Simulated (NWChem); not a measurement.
**CO (carbon monoxide) at TPSSh/6-311+G(d,p)**

What is the vertical ionisation energy of CO (carbon monoxide) at TPSSh/6-311+G**? 

The results are computed with NWChem 7.3.0.

3 further runs of the same task are left out: 3 set aside as unsound or not needed.

**Experimental background.**

NIST CCCBDB quotes, for the gas: vertical ionisation energy 14.01 eV.

The runs below are set against these values where they give the same quantity.

## Step 1: The structure to begin with

The species is CO (2 atoms), meant as a singlet with charge 0. As SMILES, `[C-]#[O+]`. The shape is that of a PBE0-D4/def2-TZVP optimisation.

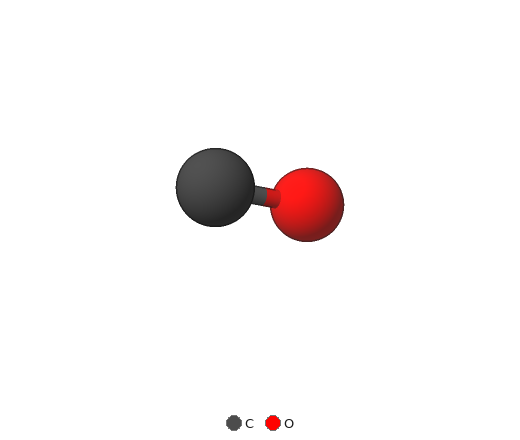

Viewed from a chosen angle; carbon dark grey, oxygen red.

## Step 2: The energy at TPSSh/6-311+G(d,p)

File co.nw:

```
start co
title "CO TPSSh"
memory 2200 mb
charge 0

geometry units angstrom noautosym nocenter noautoz
 C        0.479900      -0.155100       0.247200
 O       -0.479900       0.155100      -0.247200
end

basis spherical bse
 * library 6-311+G**
end

dft
 xc xctpssh
 grid fine
 convergence energy 1e-08
 maxiter 100
 mulliken
 print low
end

task dft energy
```

Command:

```
$ nwchem co.nw > co.out
```

Log:

```text
[...]
 d= 0,ls=0.0,diis     1   -113.2954220801 -1.36D+02  1.80D-02  4.56D-01     0.2
[...]
 d= 0,ls=0.0,diis     7   -113.3457562334 -4.27D-09  1.06D-06  9.71D-10     1.1
         Total DFT energy =     -113.345756233359
      One electron energy =     -198.516393488184
           Coulomb energy =       76.467307683617
    Exchange-Corr. energy =      -13.908455359846
 Nuclear repulsion energy =       22.611784931054
[...]
      Total Density - Mulliken Population Analysis
     ---------------------------------------------
    Atom       Charge   Shell Charges
 -----------   ------   -------------------------------------------------------
    1 C    6     6.03   1.11  0.88  0.53  0.94  1.09  0.94  0.34  0.09  0.02  0.10
    2 O    8     7.97   1.08  0.91  0.96  1.05  2.01  0.81  1.22 -0.07 -0.01  0.02
[...]
```

It took 1.6 s on 1 thread of Intel Xeon Platinum 8488C (Sapphire Rapids), shared host; peak memory 0.11 GiB.

## Step 3: The doublet cation

File co.nw:

```
start co
memory total 2200 mb
charge 1
geometry noautosym nocenter noautoz
  C        0.479900      -0.155100       0.247200
  O       -0.479900       0.155100      -0.247200
end
basis spherical bse
  * library 6-311+G**
end
dft
  xc xctpssh
  mult 2
  grid fine
  convergence energy 1e-08
  maxiter 100
  mulliken
  print low
end
task dft energy
```

Command:

```
$ nwchem co.nw > co.out
```

Log:

```text
[...]
 d= 0,ls=0.0,diis     1   -112.4635963694 -1.35D+02  2.60D-02  9.99D-01     0.3
[...]
 d= 0,ls=0.0,diis    12   -112.8339077629 -4.24D-11  7.14D-08  2.17D-11     2.8
[...]
         Total DFT energy =     -112.833907762883
      One electron energy =     -192.778791646537
           Coulomb energy =       70.889849991589
    Exchange-Corr. energy =      -13.556751038989
 Nuclear repulsion energy =       22.611784931054
[...]
      Total Density - Mulliken Population Analysis
     ---------------------------------------------
    Atom       Charge   Shell Charges
 -----------   ------   -------------------------------------------------------
    1 C    6     5.32   1.11  0.88  0.54  0.88  1.14  0.41  0.25  0.02  0.01  0.09
    2 O    8     7.68   1.09  0.91  0.92  1.10  1.94  0.79  1.04 -0.06 -0.06  0.02
[...]
      <S2> =      0.7711 (Exact =     0.7500)
[...]
```

Run time: 3.6 s. Hardware: 1 thread of Intel Xeon Platinum 8488C (Sapphire Rapids), shared host; peak memory 0.1 GiB.

## Step 4: Outcome

Level: TPSSh/6-311+G**.

| quantity | value |
| --- | --- |
| singlet CO: total energy | -113.34576 Eh |
| doublet cation: total energy | -112.83391 Eh |
| doublet cation: ⟨S²⟩ | 0.771 |
| vertical ionisation energy (to the doublet cation) | 13.928 eV |

The vertical ionisation energy comes to 13.93 eV (321 kcal/mol). The measured vertical value is 14.01 eV (NIST CCCBDB): this level is 0.08 eV (0.6 %) too low.
